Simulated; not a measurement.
**V_C-V_C in C (Fd-3m), charge −2**

How does the lattice of C (Fd-3m) respond to V_C-V_C at charge −2, and which states lie at the filling edge? The model is a cell of 128 host atoms with 2 C taken out.

Program: an electronic-structure code. Level of theory: plane-wave PAW DFT, PBEsol; relaxation and single points of a defect supercell at fixed charge in a uniform background. Results are calculated unless marked as measured.

**1. The starting structure**

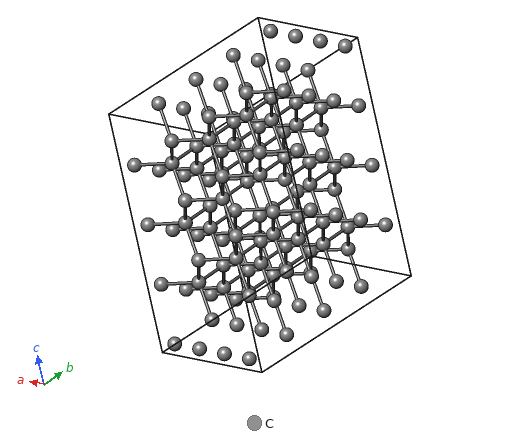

The cell as given, slightly off an axis (carbon grey). Bonds to atoms that aren't drawn are left out.

The cell holds 126 atoms: 126 C. Its edges and angles: a = 10.052 Å, b = 10.052 Å, c = 10.052 Å, α = 60.0°, β = 60.0°, γ = 60.0°. It derives from C (space group Fd-3m). Nearest the centre at fractional (0.406, 0.531, 0.531): C54 at 1.94 Å, C53 at 1.94 Å, C84 at 1.94 Å, C83 at 1.94 Å, C77 at 1.94 Å, C60 at 1.94 Å, C76 at 2.63 Å, C55 at 2.63 Å. The cell carries charge −2.

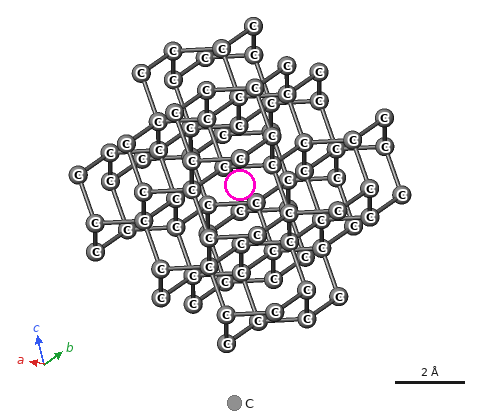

The atoms within 5 Å of the centre. A ring marks the centre wherever it is empty.

Known beforehand: the electronic dielectric constant, 5.87, and the static one, 5.87, from a response run on this crystal (DFPT, PBEsol) at that run's own cell.

The cell's shortest repeat is 10.1 Å.

The total moment is held at 2 μB.

**2. Geometry, PBEsol**

Random displacements of about 0.05 Å break the site symmetry at the start, so that the relaxation can reach a distorted minimum if there is one. Forces are taken at one point at (¼, ¼, ¼). The cell holds 2 electrons more than the neutral one, with a uniform background that keeps it neutral on the whole. The moment is locked at 2 μB to get this spin state; other moments, where tried, are runs of their own.

The input, qm2_M2.relax/input.yaml:

```yaml
crystal:
  lattice:
    - [0.0, 7.10752372, 7.10752372]
    - [7.10752372, 0.0, 7.10752372]
    - [7.10752372, 7.10752372, 0.0]
  atoms:
    - { symbol: C, position: [0.0, 0.0, 0.0] }
    - { symbol: C, position: [0.0625, 0.0625, 0.0625] }
[... 19 atom lines left out ...]
    - { symbol: C, position: [0.0625, 0.5625, 0.5625] }
    - { symbol: C, position: [0.0, 0.5, 0.75] }
    - { symbol: C, position: [0.0625, 0.5625, 0.8125] }
[... 4 atom lines left out ...]
    - { symbol: C, position: [0.0, 0.75, 0.5] }
    - { symbol: C, position: [0.0625, 0.8125, 0.5625] }
    - { symbol: C, position: [0.0, 0.75, 0.75] }
[... 3 atom lines left out ...]
    - { symbol: C, position: [0.25, 0.0, 0.25] }
[... 1 atom line left out ...]
    - { symbol: C, position: [0.25, 0.0, 0.5] }
[... 3 atom lines left out ...]
    - { symbol: C, position: [0.25, 0.25, 0.0] }
[... 3 atom lines left out ...]
    - { symbol: C, position: [0.25, 0.25, 0.5] }
    - { symbol: C, position: [0.3125, 0.3125, 0.5625] }
    - { symbol: C, position: [0.25, 0.25, 0.75] }
    - { symbol: C, position: [0.3125, 0.3125, 0.8125] }
    - { symbol: C, position: [0.25, 0.5, 0.0] }
[... 2 atom lines left out ...]
    - { symbol: C, position: [0.3125, 0.5625, 0.3125] }
    - { symbol: C, position: [0.25, 0.5, 0.5] }
    - { symbol: C, position: [0.25, 0.5, 0.75] }
    - { symbol: C, position: [0.3125, 0.5625, 0.8125] }
[... 2 atom lines left out ...]
    - { symbol: C, position: [0.25, 0.75, 0.25] }
    - { symbol: C, position: [0.3125, 0.8125, 0.3125] }
    - { symbol: C, position: [0.25, 0.75, 0.5] }
    - { symbol: C, position: [0.3125, 0.8125, 0.5625] }
    - { symbol: C, position: [0.25, 0.75, 0.75] }
[... 8 atom lines left out ...]
    - { symbol: C, position: [0.5625, 0.0625, 0.8125] }
[... 3 atom lines left out ...]
    - { symbol: C, position: [0.5625, 0.3125, 0.3125] }
    - { symbol: C, position: [0.5, 0.25, 0.5] }
    - { symbol: C, position: [0.5625, 0.3125, 0.5625] }
    - { symbol: C, position: [0.5, 0.25, 0.75] }
    - { symbol: C, position: [0.5625, 0.3125, 0.8125] }
[... 2 atom lines left out ...]
    - { symbol: C, position: [0.5, 0.5, 0.25] }
    - { symbol: C, position: [0.5625, 0.5625, 0.3125] }
    - { symbol: C, position: [0.5625, 0.5625, 0.5625] }
    - { symbol: C, position: [0.5, 0.5, 0.75] }
    - { symbol: C, position: [0.5625, 0.5625, 0.8125] }
[... 2 atom lines left out ...]
    - { symbol: C, position: [0.5, 0.75, 0.25] }
    - { symbol: C, position: [0.5625, 0.8125, 0.3125] }
    - { symbol: C, position: [0.5, 0.75, 0.5] }
    - { symbol: C, position: [0.5625, 0.8125, 0.5625] }
[... 12 atom lines left out ...]
    - { symbol: C, position: [0.75, 0.25, 0.25] }
    - { symbol: C, position: [0.8125, 0.3125, 0.3125] }
    - { symbol: C, position: [0.75, 0.25, 0.5] }
    - { symbol: C, position: [0.8125, 0.3125, 0.5625] }
[... 4 atom lines left out ...]
    - { symbol: C, position: [0.75, 0.5, 0.25] }
    - { symbol: C, position: [0.8125, 0.5625, 0.3125] }
    - { symbol: C, position: [0.75, 0.5, 0.5] }
[... 10 atom lines left out ...]
    - { symbol: C, position: [0.8125, 0.8125, 0.8125] }
  host:
    repeats: [4, 4, 4]
    atoms:
      - { symbol: C, position: [0.0, 0.0, 0.0] }
      - { symbol: C, position: [0.25, 0.25, 0.25] }
total_charge: -2
basis:
  ecutwfc: 420
  xc_grid: 2
hamiltonian:
  xc: pbesol
  pseudopotentials: { kind: paw, paw: { folder: soft_1 }, xc_functional: pbe }
kpoints:
  mp_grid: { grid: [1, 1, 1], shift: [0.25, 0.25, 0.25] }
magnetization:
  spin_polarized: true
  initial_magnetization: 2
  spin_locking: { lock_magnetization: hard }
scf:
  occupations: { method: fixed }
  max_iter: 100
output:
  forces: true
  charged_corrections:
    epsilon: 5.87
    static_epsilon: 5.87
    defect_position: [0.40625, 0.53125, 0.53125]
relax:
  f_tol: 0.02
  max_steps: 80
  random_displacement: { amplitude: 0.05, seed: 6578 }
checkpoint:
  write: "../qm2_M2.relax.run"
  compress: false
  write_wavefunctions: true
  write_every: 100000
```

On the command line:

```
$ dft run input.yaml --threads 4 --pin off --max-ram 15073MiB --backend cpu --events-out ev --progress --plain --runs-dir out
```

Numbers of over 12 decimals in the logs are rounded to 6 here.

Log:

```text
[... repeated set-up lines and file paths are left out, and long positions are rounded to six places ...]
Engine: dft, aarch64-unknown-linux-gnu
Pseudopotentials: kind: paw
Pseudopotential: C, paw, valence charge 4, recommended cutoff 420 eV (normal), soft_1/C.paw
Functional definition: PBEsol
  exchange = pbesol_x
  correlation = pbesol_c
Crystal: 126 atoms, lattice volume = 718.100 Å³
Basis set: ecut = 420 eV, 14163 PW (Γ), exchange–correlation on 144×144×144 points (8 copies of the dense FFT grid, shifted against one another)
Bands: 380, of which v1, the nominal top of the filled ones, is band 253 counted from 1 (252 counted from 0)
Symmetry: 1 space group operations
k-points: 1
Non-local potential: C, projectors of the file, l = 0: 2, l = 1: 2, l = 2: 1
PAW form: soft (Blöchl's): semilocal exchange-correlation on the pseudo side does not see the compensation charge
PAW frozen core: C, regenerated for the run's functional, and the local potential with it (the file was generated under x = pbe(κ = 0.804, μ = 0.219515), c = pbe(β = 0.066725))
PAW one-centre angular grid: C, 110 points (default); XC on 64 Gauss nodes
Initial density: superposition of atomic densities (chi_scale 0.1, normalization cell)
Starting moments: Σ|m| = 2 μB on 126 of 126 sites
Initial wavefunctions: pseudopotential atomic-orbital guess
Functional: x = pbesol(κ = 0.804, μ = 0.123457), c = pbesol(β = 0.046)
SCF iter   1: F=—  HF=-31065.833197 eV  |F-HF|=—  |Δ(HF+E_count)|=         —  Δρ=6.92e-2 (↑6.92e-2 ↓6.87e-2)  dr2=9.64e1  dr2_m=3.34e-1  M=2.000 μB ∫|m|=2.003 μB  β_m=0.30  ethr=3.10e-3  ⟨swp⟩=5.0  Hψ=2574  notcnv=0  defer=238
preconditioner: auto → Resta (q_TF=auto, 2.574 Å⁻¹)  ε∞=4.3  [insulator: Δε(μ)=0.219 eV  Ē_g=17.087 eV  n_scr=180 (ndim 8)  ℏωp=31.2 eV  f_vac=0.000  ε∞_Penn≈4.3]
spin=Collinear: Resta preconditioning applied to the charge; magnetization (m = ρ↑ − ρ↓) channel mixes plain (no charge-response kernel on spin).
SCF iter   2: F=—  HF=-31048.745541 eV  |F-HF|=—  |Δ(HF+E_count)|=    1.71e1  Δρ=5.02e-2 (↑5.01e-2 ↓5.02e-2)  dr2=5.07e1  dr2_m=2.91e-1  M=2.000 μB ∫|m|=2.011 μB  β_m=0.65  ethr=3.10e-3  ⟨swp⟩=3.0  Hψ=1291  notcnv=0  defer=245
SCF iter   3: F=—  HF=-31030.544353 eV  |F-HF|=—  |Δ(HF+E_count)|=    1.82e1  Δρ=1.72e-2 (↑9.34e-3 ↓1.72e-2)  dr2=6.36e0  dr2_m=2.33e-1  M=2.000 μB ∫|m|=2.182 μB  β_m=0.54  ethr=3.10e-3  ⟨swp⟩=3.0  Hψ=1051  notcnv=0  defer=246
SCF iter   4: F=—  HF=-31029.659141 eV  |F-HF|=—  |Δ(HF+E_count)|=   8.85e-1  Δρ=4.00e-3 (↑3.65e-3 ↓4.00e-3)  dr2=3.58e-1  dr2_m=4.90e-3  M=2.000 μB ∫|m|=2.158 μB  β_m=0.61  ethr=1.26e-3  ⟨swp⟩=3.0  Hψ=815  notcnv=0  defer=249
SCF iter   5: F=—  HF=-31029.725718 eV  |F-HF|=—  |Δ(HF+E_count)|=   6.66e-2  Δρ=3.12e-3 (↑2.76e-3 ↓3.12e-3)  dr2=3.55e-1  dr2_m=1.86e-3  M=2.000 μB ∫|m|=2.167 μB  β_m=0.60  ethr=7.07e-5  ⟨swp⟩=3.0  Hψ=761  notcnv=0  defer=250
SCF iter   6: F=—  HF=-31029.731799 eV  |F-HF|=—  |Δ(HF+E_count)|=   6.08e-3  Δρ=1.08e-3 (↑1.08e-3 ↓8.94e-4)  dr2=3.71e-2  dr2_m=2.42e-4  M=2.000 μB ∫|m|=2.178 μB  β_m=0.63  ethr=7.01e-5  ⟨swp⟩=3.0  Hψ=551  notcnv=0  defer=250
SCF iter   7: F=—  HF=-31029.733241 eV  |F-HF|=—  |Δ(HF+E_count)|=   1.44e-3  Δρ=3.01e-4 (↑2.70e-4 ↓3.01e-4)  dr2=7.60e-4  dr2_m=2.46e-4  M=2.000 μB ∫|m|=2.183 μB  β_m=0.68  ethr=7.33e-6  ⟨swp⟩=2.5  Hψ=599  notcnv=0  defer=250
SCF iter   8: F=—  HF=-31029.733283 eV  |F-HF|=—  |Δ(HF+E_count)|=   4.19e-5  Δρ=2.02e-4 (↑2.02e-4 ↓1.89e-4)  dr2=1.43e-4  dr2_m=2.14e-4  M=2.000 μB ∫|m|=2.188 μB  β_m=0.81  ethr=1.50e-7  ⟨swp⟩=2.5  Hψ=1210  notcnv=0  defer=243
SCF iter   9: F=—  HF=-31029.733680 eV  |F-HF|=—  |Δ(HF+E_count)|=   3.97e-4  Δρ=2.49e-4 (↑1.37e-4 ↓2.49e-4)  dr2=3.11e-4  dr2_m=2.20e-4  M=2.000 μB ∫|m|=2.192 μB  β_m=0.90  ethr=2.82e-8  ⟨swp⟩=3.0  Hψ=1044  notcnv=0  defer=244
SCF iter  10: F=—  HF=-31029.734462 eV  |F-HF|=—  |Δ(HF+E_count)|=   7.82e-4  Δρ=1.73e-4 (↑1.73e-4 ↓1.63e-4)  dr2=1.55e-4  dr2_m=1.60e-4  M=2.000 μB ∫|m|=2.207 μB  β_m=0.95  ethr=2.82e-8  ⟨swp⟩=3.5  Hψ=1101  notcnv=0  defer=245
SCF iter  11: F=—  HF=-31029.735232 eV  |F-HF|=—  |Δ(HF+E_count)|=   7.71e-4  Δρ=1.74e-4 (↑1.25e-4 ↓1.74e-4)  dr2=1.39e-4  dr2_m=1.29e-4  M=2.000 μB ∫|m|=2.237 μB  β_m=0.98  ethr=2.82e-8  ⟨swp⟩=4.0  Hψ=1103  notcnv=0  defer=250
SCF iter  12: F=—  HF=-31029.736078 eV  |F-HF|=—  |Δ(HF+E_count)|=   8.45e-4  Δρ=1.18e-4 (↑1.18e-4 ↓8.94e-5)  dr2=8.41e-5  dr2_m=5.99e-5  M=2.000 μB ∫|m|=2.318 μB  β_m=0.99  ethr=2.74e-8  ⟨swp⟩=4.0  Hψ=1438  notcnv=0  defer=250
SCF iter  13: F=—  HF=-31029.736430 eV  |F-HF|=—  |Δ(HF+E_count)|=   3.52e-4  Δρ=8.83e-5 (↑6.73e-5 ↓8.83e-5)  dr2=9.37e-5  dr2_m=2.74e-5  M=2.000 μB ∫|m|=2.403 μB  β_m=0.99  ethr=1.66e-8  ⟨swp⟩=4.0  Hψ=1444  notcnv=0  defer=250
SCF iter  14: F=—  HF=-31029.736425 eV  |F-HF|=—  |Δ(HF+E_count)|=   4.72e-6  Δρ=5.85e-5 (↑3.93e-5 ↓5.85e-5)  dr2=5.97e-5  dr2_m=8.25e-6  M=2.000 μB ∫|m|=2.379 μB  β_m=0.97  ethr=1.66e-8  ⟨swp⟩=3.0  Hψ=1061  notcnv=0  defer=250
SCF iter  15: F=—  HF=-31029.736465 eV  |F-HF|=—  |Δ(HF+E_count)|=   4.04e-5  Δρ=2.02e-5 (↑2.02e-5 ↓1.33e-5)  dr2=5.43e-6  dr2_m=1.16e-6  M=2.000 μB ∫|m|=2.403 μB  β_m=0.97  ethr=1.98e-9  ⟨swp⟩=2.0  Hψ=2324  notcnv=0
SCF iter  16: F=-31029.736467 eV  HF=-31029.736469 eV  |F-HF|=2.11e-6  |Δ(HF+E_count)|=   3.87e-6  Δρ=1.13e-5 (↑7.10e-6 ↓1.13e-5)  dr2=2.75e-6  dr2_m=1.85e-7  M=2.000 μB ∫|m|=2.414 μB  ethr=1.07e-9  ⟨swp⟩=5.0  Hψ=1895  notcnv=0
SCF 1 converged in 16 iterations: F = -31029.736467 eV  dr2 = 2.75e-6
  greatest PAW one-centre occupation: 0.684 electrons in one spin orbital (limit 2), on the C atom at site 52 (counted from 0), in its partial waves of l = 0
relax step   1: F+E_penalty+E_count = -31029.73646719 eV  Δ(F+E_penalty+E_count) = +0.000e0 eV  max|allowed force component| = 3.301e0 eV/Å  Δτ_max = 0.0000 Å  (16 SCF iters, dr2 threshold 1.00e-5 eV, accepted)
[... the SCF cycles and remarks between the steps are left out from here to the last step ...]
relax step   2: F+E_penalty+E_count = -31035.85516558 eV  Δ(F+E_penalty+E_count) = -6.119e0 eV  max|allowed force component| = 1.995e0 eV/Å  Δτ_max = 0.0872 Å  (11 SCF iters, dr2 threshold 1.00e-4 eV, accepted)
relax step   3: F+E_penalty+E_count = -31037.43416703 eV  Δ(F+E_penalty+E_count) = -1.579e0 eV  max|allowed force component| = 1.778e-1 eV/Å  Δτ_max = 0.0593 Å  (14 SCF iters, dr2 threshold 1.00e-4 eV, accepted)
relax step   4: F+E_penalty+E_count = -31037.30845175 eV  Δ(F+E_penalty+E_count) = +1.257e-1 eV  max|allowed force component| = 9.061e-1 eV/Å  Δτ_max = 0.0963 Å  (14 SCF iters, dr2 threshold 1.98e-6 eV, rejected (line search))
relax step   5: F+E_penalty+E_count = -31037.44745850 eV  Δ(F+E_penalty+E_count) = -1.329e-2 eV  max|allowed force component| = 6.461e-2 eV/Å  Δτ_max = 0.0154 Å  (18 SCF iters, accepted)
relax step   6: F+E_penalty+E_count = -31037.44907863 eV  Δ(F+E_penalty+E_count) = -1.620e-3 eV  max|allowed force component| = 4.542e-2 eV/Å  Δτ_max = 0.0076 Å  (15 SCF iters, accepted)
relax step   7: F+E_penalty+E_count = -31037.44839416 eV  Δ(F+E_penalty+E_count) = +6.845e-4 eV  max|allowed force component| = 6.892e-2 eV/Å  Δτ_max = 0.0037 Å  (15 SCF iters, rejected (line search))
SCF iter   1: F=—  HF=-31037.450455 eV  |F-HF|=—  |Δ(HF+E_count)|=         —  Δρ=1.73e-4 (↑1.68e-4 ↓1.73e-4)  dr2=4.36e-4  dr2_m=1.10e-5  M=2.000 μB ∫|m|=2.203 μB  β_m=0.30  ethr=8.07e-7  ⟨swp⟩=4.5  Hψ=1435  notcnv=0  defer=250
SCF iter   2: F=—  HF=-31037.450392 eV  |F-HF|=—  |Δ(HF+E_count)|=   6.26e-5  Δρ=1.18e-4 (↑1.18e-4 ↓1.17e-4)  dr2=1.74e-4  dr2_m=6.05e-6  M=2.000 μB ∫|m|=2.203 μB  β_m=0.54  ethr=8.61e-8  ⟨swp⟩=2.0  Hψ=780  notcnv=0  defer=249
SCF iter   3: F=—  HF=-31037.450345 eV  |F-HF|=—  |Δ(HF+E_count)|=   4.70e-5  Δρ=5.36e-5 (↑4.35e-5 ↓5.36e-5)  dr2=7.84e-5  dr2_m=9.87e-7  M=2.000 μB ∫|m|=2.203 μB  β_m=0.49  ethr=3.44e-8  ⟨swp⟩=3.0  Hψ=1135  notcnv=0  defer=238
SCF iter   4: F=—  HF=-31037.449630 eV  |F-HF|=—  |Δ(HF+E_count)|=   7.15e-4  Δρ=1.58e-5 (↑1.29e-5 ↓1.58e-5)  dr2=8.79e-6  dr2_m=2.40e-7  M=2.000 μB ∫|m|=2.203 μB  β_m=0.42  ethr=1.55e-8  ⟨swp⟩=2.0  Hψ=614  notcnv=0  defer=238
SCF iter   5: F=—  HF=-31037.449630 eV  |F-HF|=—  |Δ(HF+E_count)|=   5.77e-7  Δρ=6.94e-6 (↑6.94e-6 ↓6.81e-6)  dr2=3.31e-7  dr2_m=1.81e-7  M=2.000 μB ∫|m|=2.203 μB  β_m=0.63  ethr=1.74e-9  ⟨swp⟩=2.0  Hψ=618  notcnv=0  defer=238
iter 6 did not close the SCF: its close was put off for a magnetic moment that had not settled (scf_convergence_deferred on its scf_iter line)
SCF iter   6: F=-31037.449630 eV  HF=-31037.449630 eV  |F-HF|=7.05e-8  |Δ(HF+E_count)|=   2.74e-7  Δρ=4.28e-6 (↑3.72e-6 ↓4.28e-6)  dr2=3.89e-8  dr2_m=9.43e-8  M=2.000 μB ∫|m|=2.203 μB  β_m=0.82  ethr=1.98e-11  ⟨swp⟩=4.0  Hψ=2077  notcnv=0
iter 7 did not close the SCF: its close was put off for a magnetic moment that had not settled (scf_convergence_deferred on its scf_iter line)
SCF iter   7: F=-31037.449630 eV  HF=-31037.449630 eV  |F-HF|=2.13e-8  |Δ(HF+E_count)|=   2.19e-7  Δρ=2.77e-6 (↑1.93e-6 ↓2.77e-6)  dr2=1.57e-8  dr2_m=3.42e-8  M=2.000 μB ∫|m|=2.203 μB  β_m=0.91  ethr=7.68e-12  ⟨swp⟩=1.5  Hψ=1855  notcnv=0
iter 8 did not close the SCF: its close was put off for a magnetic moment that had not settled (scf_convergence_deferred on its scf_iter line)
SCF iter   8: F=-31037.449630 eV  HF=-31037.449630 eV  |F-HF|=4.23e-9  |Δ(HF+E_count)|=   1.11e-7  Δρ=1.09e-6 (↑9.42e-7 ↓1.09e-6)  dr2=1.12e-8  dr2_m=4.69e-9  M=2.000 μB ∫|m|=2.203 μB  β_m=0.91  ethr=3.09e-12  ⟨swp⟩=1.0  Hψ=2017  notcnv=0
SCF iter   9: F=-31037.449630 eV  HF=-31037.449630 eV  |F-HF|=1.69e-9  |Δ(HF+E_count)|=   1.39e-8  Δρ=5.47e-7 (↑4.91e-7 ↓5.47e-7)  dr2=3.40e-9  dr2_m=1.27e-9  M=2.000 μB ∫|m|=2.203 μB  ethr=2.21e-12  ⟨swp⟩=1.0  Hψ=1817  notcnv=0
SCF 8 converged in 9 iterations: F = -31037.449630 eV  dr2 = 3.40e-9
relax step   8: F+E_penalty+E_count = -31037.44963021 eV  Δ(F+E_penalty+E_count) = -5.516e-4 eV  max|allowed force component| = 2.888e-3 eV/Å  Δτ_max = 0.0015 Å  (9 SCF iters, accepted)
NSCF: frozen V_eff on 1 k-points
the band table was solved once a step of the walk had ended and its energy, with any forces and stress, was formed, with the checks that follow a solve (3691 applications of the Hamiltonian). They found nothing against the state; [...]
SCF converged after 9 iterations
Stability checked in part: among states of this total moment the steps that led to this state did not find it unstable. No probe was made; neither looks for a lower state of another moment (fixed_total_moment; see scf.lower_state_search)
Magnetization: 2.0000 μB (254.0000 up, 252.0000 down)
Absolute magnetization: 2.2044 μB (∫|ρ↑−ρ↓|, with the PAW one-centre terms)
Spin contamination: 0.0062 ħ² per cell (⟨S²⟩ above its minimum at these occupations)
Per-site moments (μB) at R_I (Å): [(0.000400907, 0.634943), (0.000231125, 0.634886), (0.00111725, 0.634651), [... 123 left out ...]
Free energy (F): -31037.449630 eV
Harris-Foulkes:  -31037.449630 eV  (|F-HF|=1.69e-9)
Internal energy: -31037.449630 eV  (E = F + TS)
E sigma→0 (E₀):  -31037.449630 eV
Fermi energy:    15.239921 (↑ 15.239921, ↓ 15.232675) eV
--- Per-component energies (eV) ---
  E_band       = 2132.061285
  E_kinetic    = 11389.226264
  E_local      = -7480.955075  (includes V_loc(G=0)·N_el)
  E_nonlocal   = 2903.579936
  E_hartree    = 1870.775508
  E_xc         = -5998.338961
  E_vxc        = -7432.411321  (∫ρ·V_xc dr)
  E_paw        = -12109.988501  (= ΣΔE_a)
  E_vpaw       = -988.932064  (= ΣTr[D̂ρ^β])
  E_aug_tail   = 0.002569  (compensation charges beyond the density's cutoff)
  E_ewald      = -21614.410030
  E_core_change = 2.658661  (= ΣΔE_core)
  E_smearing   = -0.000000  (= −TS)
  E_closure    = -0.000000  (closes the sum)
  E_deformation_potential = -42.935032  (in the stress; not in F)
  Σ components = -31037.449630   (vs F -31037.449630, Δ=0.00e0)
--- Forces (eV/Å), atoms counted from 1 ---
  atom   1  C     -0.00035832    -0.00029412     0.00041296
  atom   2  C      0.00006426    -0.00057134    -0.00043769
  [... 50 atoms left out ...]
  atom  53  C     -0.00100897    -0.00140604     0.00072864
  atom  54  C     -0.00034154     0.00081581     0.00169843
  [... 5 atoms left out ...]
  atom  60  C     -0.00060462    -0.00021642    -0.00002338
  [... 16 atoms left out ...]
  atom  77  C      0.00210564    -0.00037299     0.00056356
  atom  78  C     -0.00015135    -0.00025204     0.00058344
  [... 4 atoms left out ...]
  atom  83  C     -0.00101781    -0.00253979    -0.00024402
  atom  84  C      0.00050347     0.00143715    -0.00288746
  atom  85  C     -0.00033990    -0.00130757     0.00101951
  [... 3 atoms left out ...]
  atom  89  C      0.00105163    -0.00029535     0.00126418
  [... 1 atom left out ...]
  atom  91  C     -0.00001088    -0.00159439     0.00026873
  [... 35 atoms left out ...]
  max |Σ_I F_I| component: 1.79e-5 eV/Å
--- Charged-cell corrections in eV (Makov–Payne, q = -2.000 e, ε = 5.870) ---
  F (periodic)     = -31037.449630  (uncorrected; the corrections below are reported, never added to it)
  E_corr1          = +1.582420  (monopole, q²α_M/2εL)
  F Makov-Payne    = -31035.867211  (F + E_corr1; no measured alignment; for a localised charge, not one spread in a band: unchecked)
  no potential alignment in this run, which stands beside a crystal: run the host's input off dft write-host-input, and read the two finished runs by dft place-levels (neither reads a slab, a wire or a sheet, whose cell leaves a vacuum)
--- Band table (eV) ---
  k-point 0 ↑: bands = ["-8.3983", "-7.5227", "-6.9950", "-6.9763", [... 372 left out ...] "24.0068", "24.0387", "24.0943", "24.1247"]
  k-point 0 ↓: bands = ["-8.3874", "-7.5135", "-6.9869", "-6.9689", [... 372 left out ...] "24.0255", "24.0588", "24.1213", "24.1370"]
--- Relaxed structure (8 steps of the walk, 6 accepted, 0 SCFs on fresh bases) ---
  F+E_penalty+E_count = -31037.44963021 eV   max|allowed force component| = 2.888e-3 eV/Å
  atoms:
    - { symbol: C, position: [0.000688, -0.000771, -0.000338] }
    - { symbol: C, position: [0.063189, 0.061864, 0.062301] }
    [... 50 atoms left out ...]
    - { symbol: C, position: [0.246404, 0.495383, 0.495828] }
    - { symbol: C, position: [0.248552, 0.495463, 0.758078] }
    [... 5 atoms left out ...]
    - { symbol: C, position: [0.248566, 0.757653, 0.495893] }
    [... 16 atoms left out ...]
    - { symbol: C, position: [0.565264, 0.303461, 0.566090] }
    - { symbol: C, position: [0.500338, 0.250597, 0.748244] }
    [... 4 atoms left out ...]
    - { symbol: C, position: [0.565269, 0.565655, 0.303924] }
    - { symbol: C, position: [0.567425, 0.565754, 0.566150] }
    - { symbol: C, position: [0.500978, 0.499626, 0.747544] }
    [... 3 atoms left out ...]
    - { symbol: C, position: [0.500350, 0.747811, 0.251025] }
    [... 1 atom left out ...]
    - { symbol: C, position: [0.500985, 0.747131, 0.500049] }
    [... 35 atoms left out ...]
```

The job ended after 6.9 min (4 threads of Arm Neoverse V2, shared host; peak memory 3.2 GiB; 27 min of CPU time).

(Part 1 of 2 ends here.)

[Logs are printed without paths, hosts, clocks, repeated set-up lines and the standing remarks that a program may print on its own settings, such as how far it seeks lower states.]

[Hosts, paths, dates, database ids (printed as entryN), source tags and the programs' standing remarks are cut or masked in the printed files.]

[A defect's name tells the site on which it was built; relaxed atoms can leave that site.]

[For some hosts the program warned that the k-mesh of the response run may be too coarse for force constants and the static dielectric constant; such warnings are not shown here.]
